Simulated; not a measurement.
# C3H4Se: inputs that go wrong

3 inputs were typed for C3H4Se. Each is run as it stands; the log then has to tell whether the result can be used.

The runs use an electronic-structure code, Gaussian basis; the settings change from run to run.

**1. The geometry**

The structure was relaxed beforehand with PBE0-D4 in a triple-zeta def2 set.

SMILES `C#CC[SeH]`, 8 atoms, charge 0, spin multiplicity 1.

Atoms are counted from 1 here; the program's logs count them from 0.

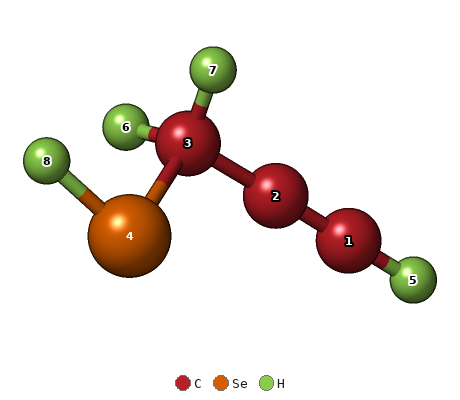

The geometry (carbon red, selenium orange, hydrogen green); atoms are numbered from 1 in the order of the file.

**2. Try 1**

in.yaml

```yaml
crystal:
  periodic: [false, false, false]
  atoms:
    - {symbol: C, position_ang: [-0.695333, 1.661427, -1.110996]}
    - {symbol: C, position_ang: [-0.202914, 0.837825, -0.390541]}
    - {symbol: C, position_ang: [0.376562, -0.169146, 0.462577]}
    - {symbol: Se, position_ang: [-0.282648, -1.944177, -0.095027]}
    - {symbol: H, position_ang: [-1.128264, 2.397836, -1.745681]}
    - {symbol: H, position_ang: [0.089510, -0.008365, 1.501739]}
    - {symbol: H, position_ang: [1.463563, -0.166623, 0.381729]}
    - {symbol: H, position_ang: [0.471626, -2.665779, 0.940398]}
basis:
  gaussian: {orbitals: aug-pcseg-2, nuclear_model: gaussian}
hamiltonian: {xc: {name: PBE-QIDH}}
outputs: {forces: true}
```

Started as:

```
dft run in.yaml --threads 2 --pin off --events-out ev --progress --plain --max-ram 4352MiB
```

Log:

```text
Error: YAML parse error: error: line 15 column 1: unknown field `outputs`, expected one of crystal, accuracy, basis, kpoints, hamiltonian, magnetization, projection, total_charge, correlation, batch, efield, external_charges, scf, relax, neb, saddle, md, ramp, phonons, dielectric, real_time, elastic, magnetic_configurations, gw, evaluate, workflow, output, checkpoint, execution
  --> <input>:15:1
   |
13 |   gaussian: {orbitals: aug-pcseg-2, nuclear_model: gaussian}
14 | hamiltonian: {xc: {name: PBE-QIDH}}
15 | outputs: {forces: true}
   | ^ unknown field `outputs`, expected one of crystal, accuracy, basis, kpoints, hamiltonian, magnetization, projection, total_charge, correlation, batch, efield, external_charges, scf, relax, neb, saddle, md, ramp, phonons, dielectric, real_time, elastic, magnetic_configurations, gw, evaluate, workflow, output, checkpoint, execution
```

It took 0.05 s on 2 threads of Arm Neoverse V1, shared host.

What is wrong: Refused before any calculation. The input holds a key that doesn't belong there. Fix: remove the key, or spell it as the input reference has it.

**3. Try 2**

in.yaml

```yaml
crystal:
  periodic: [false, false, false]
  atoms:
    - {symbol: C, position_ang: [-0.695333, 1.661427, -1.110996]}
    - {symbol: C, position_ang: [-0.202914, 0.837825, -0.390541]}
    - {symbol: C, position_ang: [-0.232648, -1.944177, -0.045027]}
    - {symbol: Se, position_ang: [-0.282648, -1.944177, -0.095027]}
    - {symbol: H, position_ang: [-1.128264, 2.397836, -1.745681]}
    - {symbol: H, position_ang: [0.089510, -0.008365, 1.501739]}
    - {symbol: H, position_ang: [1.463563, -0.166623, 0.381729]}
    - {symbol: H, position_ang: [0.471626, -2.665779, 0.940398]}
basis:
  gaussian: {orbitals: ANO-RCC-VTZP, final_grid: {core_spheres: 8, valence_spheres: 7, degree: 23}}
hamiltonian: {xc: {name: LC-wPBE}}
scf: {lower_state_search: full}
```

Launched as before.

Log:

```text
Functional definition: LC-wPBE
  name "LC-wPBE"
  cite "Vydrov & Scuseria, J. Chem. Phys. 125, 234109 (2006) doi:10.1063/1.2409292"
  cite "Heyd & Scuseria, J. Chem. Phys. 120, 7274 (2004) doi:10.1063/1.1668634"
  cite "Ernzerhof & Perdew, J. Chem. Phys. 109, 3313 (1998) doi:10.1063/1.476928"
  cite "Perdew, Burke & Ernzerhof, Phys. Rev. Lett. 77, 3865 (1996) doi:10.1103/PhysRevLett.77.3865"
  parent pbe
  parameter omega = 0.4/bohr
  exchange = pbe_x_sr(omega) + exact_x_lr(omega)
  correlation = pbe_c
1264 factors; their error is unknown
449 factors; integrals over basis functions are off by at most 4.2e-5 eV
mean field evaluation 1: about -44800.2430 eV, gradient 1.7e2 eV
mean field evaluation 2: about -44811.7416 eV, gradient 7.3e1 eV
mean field evaluation 4: about -44816.9879 eV, gradient 2.9e0 eV
mean field evaluation 8: about -44817.0584 eV, gradient 4.4e-1 eV
mean field evaluation 16: about -44801.4977 eV, gradient 1.7e2 eV
a density is far from that of the atoms, so the factors are made again for it
1441 factors; integrals over basis functions are off by at most 1.0e-3 eV
469 factors; integrals over basis functions are off by at most 3.9e-5 eV
mean field -44818.28202032 eV, -1647.0414853243 hartree, gradient 1.9e-5 eV, S^2 0.000000; 0 other end points of the search recorded, 0 dependent functions left out
reference -44818.28202033 eV, -1647.0414853246 hartree; 28, 28 occupied and 161, 161 virtual orbitals, 1441 factors
Total energy: -44818.28202033 eV, -1647.0414853246 hartree
Relativity: scalar
```

It took 46 s on 2 threads of Arm Neoverse V1, shared host; peak memory 0.62 GiB.

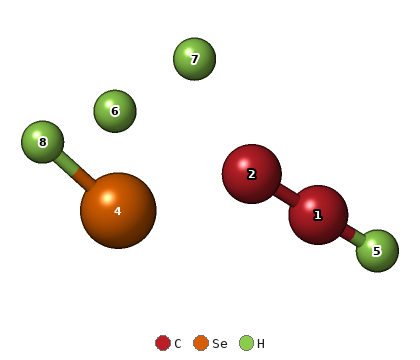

The geometry of this input.

Diagnosis: The run converged, but a converged run isn't a right one. One atom was put on top of another. The shortest distance is 0.07 Å (C3–Se4), against 1.06 Å in the relaxed molecule. Its energy is no property of the relaxed molecule. Fix: restore the atom's position.

**4. Try 3**

in.yaml

```yaml
crystal:
  periodic: [false, false, false]
  atoms:
    - {symbol: C, position_ang: [-0.695333, 1.661427, -1.110996]}
    - {symbol: D, position_ang: [-0.202914, 0.837825, -0.390541]}
    - {symbol: C, position_ang: [0.376562, -0.169146, 0.462577]}
    - {symbol: Se, position_ang: [-0.282648, -1.944177, -0.095027]}
    - {symbol: H, position_ang: [-1.128264, 2.397836, -1.745681]}
    - {symbol: H, position_ang: [0.089510, -0.008365, 1.501739]}
    - {symbol: H, position_ang: [1.463563, -0.166623, 0.381729]}
    - {symbol: H, position_ang: [0.471626, -2.665779, 0.940398]}
basis:
  gaussian: {orbitals: aug-cc-pVTZ}
hamiltonian: {xc: {name: wB97M-V}}
output: {forces: true}
```

The command is unchanged.

Log:

```text
Error: YAML parse error: error: line 5 column 16: `D` is not an element symbol (H … Og, case-exact)
 --> <input>:5:16
  |
3 |   atoms:
4 |     - {symbol: C, position_ang: [-0.695333, 1.661427, -1.110996]}
5 |     - {symbol: D, position_ang: [-0.202914, 0.837825, -0.390541]}
  |                ^ `D` is not an element symbol (H … Og, case-exact)
6 |     - {symbol: C, position_ang: [0.376562, -0.169146, 0.462577]}
7 |     - {symbol: Se, position_ang: [-0.282648, -1.944177, -0.095027]}
  |
```

Run time: 0.05 s. Hardware: 2 threads of Arm Neoverse V1, shared host.

**Diagnosis.** The program refused the input. An element symbol is wrong. Cure: correct the symbol.

**5. How the tries ended**

```csv
try,level,ended,cause,time
1,PBE-QIDH/aug-pcseg-2,refused,the input holds a key that doesn't belong there,0.05 s
2,LC-wPBE/ANO-RCC-VTZP,converged,one atom was put on top of another,46 s
3,wB97M-V/aug-cc-pVTZ,refused,an element symbol is wrong,0.05 s
```

**Reading.** 2 refused, 1 converged. A refusal costs next to no computing time. The dangerous case is the input that converges on a wrong geometry, charge, spin, basis or grid: often only a look at the input shows it.
